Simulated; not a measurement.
# The energy per atom of Ca3SiO (Imma)

Aim: the relaxed structure and energy per atom of Ca3SiO (Imma), a reference for formation energies.

Program: an electronic-structure code. Level of theory: plane-wave PAW DFT, PBEsol; relaxation of a reference phase for chemical potentials; PAW set soft_1. Results are calculated unless marked as measured.

### Step 1. The structure

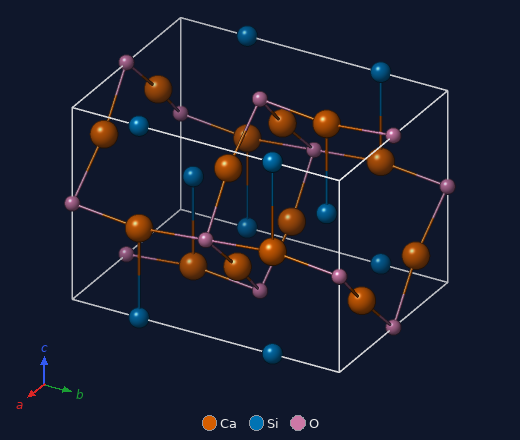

The starting structure, seen from a free direction (calcium orange, silicon blue, oxygen pink). This picture shows the conventional cell, with its axes. Bonds to atoms that aren't drawn are left out. Some periodic images of atoms are drawn too.

### Step 2. Reference phase

Lattice and positions are set free, within the symmetry that the program keeps.

File pbesol/input.yaml:

```yaml
crystal:
  lattice:
    - [-3.3251772, 4.7048797, 3.3347698]
    - [3.3251772, -4.7048797, 3.3347698]
    - [3.3251772, 4.7048797, -3.3347698]
  atoms:
    - { symbol: Ca, position: [0.71607169, 0.46607169, 0.25] }
    - { symbol: Ca, position: [0.28392831, 0.53392831, 0.75] }
    - { symbol: Ca, position: [0.76731695, 0.0, 0.26731695] }
    - { symbol: Ca, position: [0.23268305, 0.5, 0.23268305] }
    - { symbol: Ca, position: [0.23268305, 0.0, 0.73268305] }
    - { symbol: Ca, position: [0.76731695, 0.5, 0.76731695] }
    - { symbol: Si, position: [0.75113949, 0.00113949, 0.75] }
    - { symbol: Si, position: [0.24886051, 0.99886051, 0.25] }
    - { symbol: O, position: [0.0, 0.5, 0.5] }
    - { symbol: O, position: [0.5, 0.5, 0.0] }
basis:
  ecutwfc: 420
  xc_grid: 2
hamiltonian:
  xc: pbesol
  pseudopotentials: { kind: paw, paw: { folder: soft_1 }, xc_functional: pbe }
kpoints:
  mp_grid: { grid: [8, 8, 8] }
scf:
  occupations: { method: fermi_dirac, width: 0.05 }
  max_iter: 150
output:
  forces: true
  stress: true
relax:
  f_tol: 0.01
  max_steps: 60
  cell: {}
checkpoint:
  write: "../pbesol.run"
  compress: false
  write_wavefunctions: false
  write_every: 100000
```

Command:

```console
$ dft run input.yaml --threads 4 --pin off --max-ram 7536MiB --backend cpu --events-out ev --progress --plain --runs-dir out
```

Numbers of over 12 decimals in the logs are rounded to 6 here.

The program printed:

```text
[... repeated set-up lines and file paths are left out, and long positions are rounded to six places ...]
Engine: dft, aarch64-unknown-linux-gnu
Pseudopotentials: kind: paw
Pseudopotential: Ca, paw, valence charge 10, recommended cutoff 420 eV (normal), soft_1/Ca.paw
Pseudopotential: Si, paw, valence charge 4, recommended cutoff 420 eV (normal), soft_1/Si.paw
Pseudopotential: O, paw, valence charge 6, recommended cutoff 420 eV (normal), soft_1/O.paw
Functional definition: PBEsol
  exchange = pbesol_x
  correlation = pbesol_c
Crystal: 10 atoms, lattice volume = 208.684 Å³
Basis set: ecut = 420 eV, 4031 PW (Γ), exchange–correlation on 90×90×90 points (8 copies of the dense FFT grid, shifted against one another)
Bands: 50, of which v1, the nominal top of the filled ones, is band 40 counted from 1 (39 counted from 0)
Symmetry: 8 space group operations
Space group: Imma (ITA 74), of the structure as read, at distance tolerance 5.9e-5 Å
k-points: 95 of 512
Non-local potential: Ca, projectors of the file, l = 0: 3, l = 1: 2, l = 2: 2
Non-local potential: Si, projectors of the file, l = 0: 2, l = 1: 2, l = 2: 1
Non-local potential: O, projectors of the file, l = 0: 2, l = 1: 2, l = 2: 1
PAW form: soft (Blöchl's): semilocal exchange-correlation on the pseudo side does not see the compensation charge
PAW frozen core: Ca, regenerated for the run's functional, and the local potential with it (the file was generated under x = pbe(κ = 0.804, μ = 0.219515), c = pbe(β = 0.066725))
PAW frozen core: Si, regenerated for the run's functional, and the local potential with it (the file was generated under x = pbe(κ = 0.804, μ = 0.219515), c = pbe(β = 0.066725))
PAW frozen core: O, regenerated for the run's functional, and the local potential with it (the file was generated under x = pbe(κ = 0.804, μ = 0.219515), c = pbe(β = 0.066725))
PAW one-centre angular grid: Ca, 110 points (default); XC on 64 Gauss nodes
PAW one-centre angular grid: Si, 110 points (default); XC on 64 Gauss nodes
PAW one-centre angular grid: O, 110 points (default); XC on 64 Gauss nodes
Initial density: superposition of atomic densities (chi_scale 0.1, normalization cell, long waves kept (reshape's long-wave potential 0.01 eV rms))
Initial wavefunctions: pseudopotential atomic-orbital guess
Functional: x = pbesol(κ = 0.804, μ = 0.123457), c = pbesol(β = 0.046)
SCF iter   1: F=—  HF=-13143.264833 eV  |F-HF|=—  |Δ(HF+E_count)|=         —  Δρ=1.20e-1  dr2=3.33e1  ethr=3.10e-3  ⟨swp⟩=11.8  Hψ=25040  notcnv=0  defer=1
preconditioner: auto → Kerker (q_TF=auto, 2.325 Å⁻¹)  [metal: Δε(μ)=0.106 eV  Ē_g=4.501 eV  σ=0.050 eV  W_gap=0.42  n_scr=58 (ndim 8)  ℏωp=13.6 eV  f_vac=0.000  D(μ)=0.24/eV (n_scr^D=0)]
SCF iter   2: F=—  HF=-13137.884645 eV  |F-HF|=—  |Δ(HF+E_count)|=    5.38e0  Δρ=4.64e-2  dr2=3.30e0  ethr=3.10e-3  ⟨swp⟩=4.0  Hψ=12018  notcnv=0  defer=247
SCF iter   3: F=—  HF=-13137.419391 eV  |F-HF|=—  |Δ(HF+E_count)|=   4.65e-1  Δρ=1.53e-2  dr2=6.28e-1  ethr=3.10e-3  ⟨swp⟩=2.0  Hψ=7675  notcnv=0  defer=295
SCF iter   4: F=—  HF=-13137.383016 eV  |F-HF|=—  |Δ(HF+E_count)|=   3.64e-2  Δρ=4.82e-3  dr2=7.74e-2  ethr=7.85e-4  ⟨swp⟩=2.1  Hψ=6676  notcnv=0  defer=297
SCF iter   5: F=—  HF=-13137.367546 eV  |F-HF|=—  |Δ(HF+E_count)|=   1.55e-2  Δρ=7.78e-4  dr2=2.63e-3  ethr=9.68e-5  ⟨swp⟩=2.5  Hψ=7454  notcnv=0  defer=238
SCF iter   6: F=—  HF=-13137.367166 eV  |F-HF|=—  |Δ(HF+E_count)|=   3.79e-4  Δρ=2.04e-4  dr2=1.05e-4  ethr=3.29e-6  ⟨swp⟩=2.0  Hψ=6064  notcnv=0  defer=238
SCF iter   7: F=—  HF=-13137.367175 eV  |F-HF|=—  |Δ(HF+E_count)|=   8.74e-6  Δρ=4.07e-5  dr2=4.46e-6  ethr=1.31e-7  ⟨swp⟩=2.1  Hψ=7682  notcnv=0  defer=238
SCF iter   8: F=—  HF=-13137.366981 eV  |F-HF|=—  |Δ(HF+E_count)|=   1.94e-4  Δρ=1.03e-5  dr2=2.78e-7  ethr=5.57e-9  ⟨swp⟩=3.0  Hψ=8398  notcnv=0  defer=238
SCF iter   9: F=-13137.366981 eV  HF=-13137.366981 eV  |F-HF|=1.44e-8  |Δ(HF+E_count)|=   1.85e-8  Δρ=2.57e-6  dr2=1.95e-8  ethr=1.25e-10  ⟨swp⟩=4.0  Hψ=13877  notcnv=0
SCF 1 converged in 9 iterations: F = -13137.366981 eV  dr2 = 1.95e-8
  greatest PAW one-centre occupation: 0.995 electrons in one spin orbital (limit 2), on the Ca atom at site 1 (counted from 0), in its partial waves of l = 0
relax step   1: F+E_penalty+E_count = -13137.36698086 eV  Δ(F+E_penalty+E_count) = +0.000e0 eV  max|allowed force component| = 1.235e-2 eV/Å  Δτ_max = 0.0000 Å  P = -1.904 GPa  Ω = 208.684 Å³  (9 SCF iters, dr2 threshold 1.00e-7 eV, accepted)
[... the SCF cycles and remarks between the steps are left out from here to the last step ...]
relax step   2: F+E_penalty+E_count = -13137.40529399 eV  Δ(F+E_penalty+E_count) = -3.831e-2 eV  max|allowed force component| = 7.832e-3 eV/Å  Δτ_max = 0.0083 Å  P = +0.659 GPa  Ω = 200.376 Å³  energy of the carried Pulay correction = +3.614e-3 eV  (6 SCF iters, dr2 threshold 1.00e-6 eV, accepted)
relax step   3: F+E_penalty+E_count = -13137.40837579 eV  Δ(F+E_penalty+E_count) = -3.082e-3 eV  max|allowed force component| = 1.444e-2 eV/Å  Δτ_max = 0.0038 Å  P = -0.031 GPa  Ω = 202.444 Å³  energy of the carried Pulay correction = +2.701e-3 eV  (5 SCF iters, dr2 threshold 1.00e-6 eV, accepted)
relax step   4: F+E_penalty+E_count = -13137.40850479 eV  Δ(F+E_penalty+E_count) = -1.290e-4 eV  max|allowed force component| = 1.213e-3 eV/Å  Δτ_max = 0.0059 Å  P = -0.001 GPa  Ω = 202.342 Å³  energy of the carried Pulay correction = +2.746e-3 eV  (6 SCF iters, dr2 threshold 1.30e-8 eV, accepted)
Initial wavefunctions: pseudopotential atomic-orbital guess (no wavefunctions were taken with the density)
iter 1 solved again at ethr=6.76e-7 eV; its pass at ethr=3.10e-3 eV (dr2=5.41e-4 eV) is discarded
SCF iter   1: F=—  HF=-13137.406326 eV  |F-HF|=—  |Δ(HF+E_count)|=         —  Δρ=8.18e-5  dr2=1.90e-6  ethr=6.76e-7  ⟨swp⟩=3.0  Hψ=35629  notcnv=0
SCF iter   2: F=—  HF=-13137.406250 eV  |F-HF|=—  |Δ(HF+E_count)|=   7.60e-5  Δρ=3.92e-5  dr2=5.62e-7  ethr=2.37e-9  ⟨swp⟩=2.0  Hψ=7553  notcnv=0
SCF iter   3: F=—  HF=-13137.406251 eV  |F-HF|=—  |Δ(HF+E_count)|=   5.73e-7  Δρ=1.55e-5  dr2=6.14e-8  ethr=7.02e-10  ⟨swp⟩=2.0  Hψ=5340  notcnv=0
SCF iter   4: F=—  HF=-13137.406251 eV  |F-HF|=—  |Δ(HF+E_count)|=   1.00e-7  Δρ=5.31e-7  dr2=6.93e-10  ethr=7.68e-11  ⟨swp⟩=2.0  Hψ=7003  notcnv=0
SCF iter   5: F=—  HF=-13137.406251 eV  |F-HF|=—  |Δ(HF+E_count)|=  2.00e-11  Δρ=1.56e-7  dr2=1.44e-10  ethr=1.00e-12  ⟨swp⟩=4.1  Hψ=15871  notcnv=0
SCF iter   6: F=-13137.406251 eV  HF=-13137.406251 eV  |F-HF|=9.09e-12  |Δ(HF+E_count)|=  3.82e-11  Δρ=5.93e-8  dr2=1.02e-11  ethr=1.00e-12  ⟨swp⟩=4.0  Hψ=13322  notcnv=0
SCF 5 converged in 6 iterations: F = -13137.406251 eV  dr2 = 1.02e-11
relax step   5: F+E_penalty+E_count = -13137.40625091 eV  Δ(F+E_penalty+E_count) = +2.254e-3 eV  max|allowed force component| = 1.212e-3 eV/Å  Δτ_max = 0.0000 Å  P = -0.025 GPa  Ω = 202.342 Å³  stress off target by 3.41e-2 GPa  SCF on the basis re-selected at this cell (its energy is not comparable with the rows above)  (6 SCF iters)
basis re-selected at this cell: Δ(F+E_penalty+E_count) = +2.254e-3 eV, ΔP = -0.024 GPa vs the last step (what re-selecting the basis moved, of the pressure what is left beyond the Pulay correction that the steps carried, after the strain that the cell walked [...]
SCF converged after 6 iterations
Free energy (F): -13137.406251 eV
Harris-Foulkes:  -13137.406251 eV  (|F-HF|=9.09e-12)
Internal energy: -13137.405073 eV  (E = F + TS)
E sigma→0 (E₀):  -13137.405662 eV
Entropy (-TS):   -0.001178 eV (-0.118 meV/atom)
Fermi energy:    8.692155 eV
--- Per-component energies (eV) ---
  E_band       = -764.788627
  E_kinetic    = 1949.000852
  E_local      = -5461.079294  (includes V_loc(G=0)·N_el)
  E_nonlocal   = 696.938862
  E_hartree    = 1902.177858
  E_xc         = -1016.951187
  E_vxc        = -1230.799286  (∫ρ·V_xc dr)
  E_paw        = -6370.705173  (= ΣΔE_a)
  E_vpaw       = -523.206943  (= ΣTr[D̂ρ^β])
  E_aug_tail   = 0.001583  (compensation charges beyond the density's cutoff)
  E_ewald      = -4837.635038
  E_core_change = 0.846464  (= ΣΔE_core)
  E_smearing   = -0.001178  (= −TS)
  E_closure    = 0.000000  (closes the sum)
  Σ components = -13137.406251   (vs F -13137.406251, Δ=0.00e0)
--- Forces (eV/Å), atoms counted from 1 ---
  atom   1  Ca     0.00000000     0.00000000    -0.00121234
  atom   2  Ca     0.00000000    -0.00000000     0.00121234
  atom   3  Ca     0.00000000    -0.00055324     0.00000000
  atom   4  Ca    -0.00000000     0.00055324     0.00000000
  atom   5  Ca    -0.00000000     0.00055324    -0.00000000
  atom   6  Ca     0.00000000    -0.00055324    -0.00000000
  atom   7  Si     0.00000000     0.00000000    -0.00030287
  atom   8  Si     0.00000000    -0.00000000     0.00030287
  atom   9  O      0.00000000     0.00000000    -0.00000000
  atom  10  O      0.00000000     0.00000000     0.00000000
  max |Σ_I F_I| component: 6.94e-18 eV/Å
--- Stress (GPa, compression-positive) ---
       -0.032021      -0.000000      -0.000000
       -0.000000      -0.008725      -0.000000
       -0.000000      -0.000000      -0.034106
  P = ⅓ Tr σ = -0.0250 GPa (-0.250 kbar)
--- Relaxed structure (4 steps of the walk, 4 accepted, 1 SCFs on fresh bases) ---
  F+E_penalty+E_count = -13137.40625091 eV   max|allowed force component| = 1.212e-3 eV/Å   (the final SCF, on the basis selected at the relaxed cell)
  cell:  # Å, volume = 202.3424 Å³
    - [-3.291708, 4.653955, 3.302048]
    - [3.291708, -4.653955, 3.302048]
    - [3.291708, 4.653955, -3.302048]
  atoms:
    - { symbol: Ca, position: [0.715712, 0.465712, 0.250000] }
    - { symbol: Ca, position: [0.284288, 0.534288, 0.75] }
    - { symbol: Ca, position: [0.767408, 0.0, 0.267408] }
    - { symbol: Ca, position: [0.232592, 0.5, 0.232592] }
    - { symbol: Ca, position: [0.232592, -2.7755575615628914e-17, 0.732592] }
    - { symbol: Ca, position: [0.767408, 0.5, 0.767408] }
    - { symbol: Si, position: [0.750658, 0.000658, 0.75] }
    - { symbol: Si, position: [0.249342, 0.999342, 0.25] }
    - { symbol: O, position: [5.444736632353122e-19, 0.5, 0.5] }
    - { symbol: O, position: [0.5, 0.5, 5.543290636702951e-19] }
```

The job ended after 47 s (4 threads of Arm Neoverse V2, shared host; peak memory 1 GiB; 3.1 min of CPU time).

Relaxation path:

| step | energy less that of the first step (eV) | largest force component (eV/Å) | pressure (GPa) | volume (Å³) |
| --- | --- | --- | --- | --- |
| 1 | 0.0000 | 0.0124 | -1.90 | 208.68 |
| 2 | -0.0383 | 0.0078 | 0.66 | 200.38 |
| 3 | -0.0414 | 0.0144 | -0.03 | 202.44 |
| 4 | -0.0415 | 0.0012 | 0.00 | 202.34 |
| 5* | -0.0393 | 0.0012 | -0.02 | 202.34 |

Relaxation steps marked * repeat the geometry before them on a plane-wave basis chosen anew for their cell, so energy and pressure can jump there.

The run keeps the 8 symmetry operations that it works with, so distortions that break them were not tested.

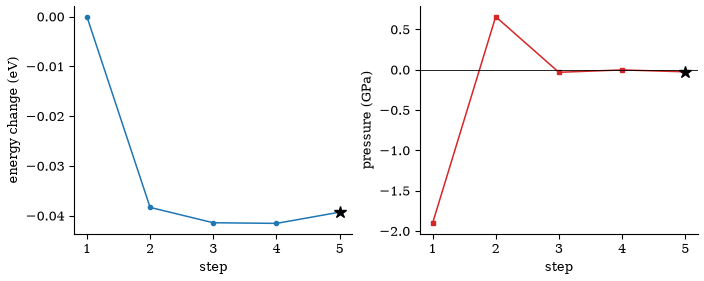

Energy and pressure along the relaxation. Stars mark steps on a basis chosen anew.

| conventional cell, symmetrised | before | after | change |
| --- | --- | --- | --- |
| a (Å) | 6.650 | 6.583 | -1.0 % |
| b (Å) | 9.410 | 9.308 | -1.1 % |
| c (Å) | 6.670 | 6.604 | -1.0 % |
| volume (Å³/atom) | 20.87 | 20.23 | -3.0 % |

The relaxed structure:

```
Ca Si O
1.0
    -3.29171    4.65396    3.30205
     3.29171   -4.65396    3.30205
     3.29171    4.65396   -3.30205
Ca Si O
6 2 2
Cartesian
  0.0000 2.3270 3.0756
  3.2917 2.3270 0.2264
  -1.6459 4.8160 1.6510
  1.6459 -0.1620 1.6510
  1.6459 4.4919 -1.6510
  1.6459 4.8160 1.6510
  0.0000 6.9809 0.0043
  3.2917 -2.3270 3.2977
  3.2917 0.0000 0.0000
  0.0000 0.0000 3.3020
```

This step gave:

```
energy per atom on the program's zero : -1313.7406 eV
```

The relaxation ends with a largest force component of 0.0012 eV/Å and a pressure of -0.02 GPa.

### Step 3. What came out

```json
{
 "formation energy from Ca (fcc), Si (diamond) and O (O2 molecule)": "-1.544 eV/atom",
 "volume per atom, start and end": "20.87 and 20.23 Å³",
 "cell vectors at the end, lengths": "6.588, 6.588, 6.588 Å"
}
```

In words: The cell shrank by 3.0 % in volume. The energy per atom is on the program's own zero and has a meaning only in differences between runs alike.

[Logs are printed without paths, hosts, clocks, repeated set-up lines and the standing remarks that a program may print on its own settings, such as how far it seeks lower states.]

[Elemental Th, Pa, Ac and Ra were run at their measured lattice, without relaxation.]

[Hosts, paths, dates, database ids (printed as entryN), source tags and the programs' standing remarks are cut or masked in the printed files.]
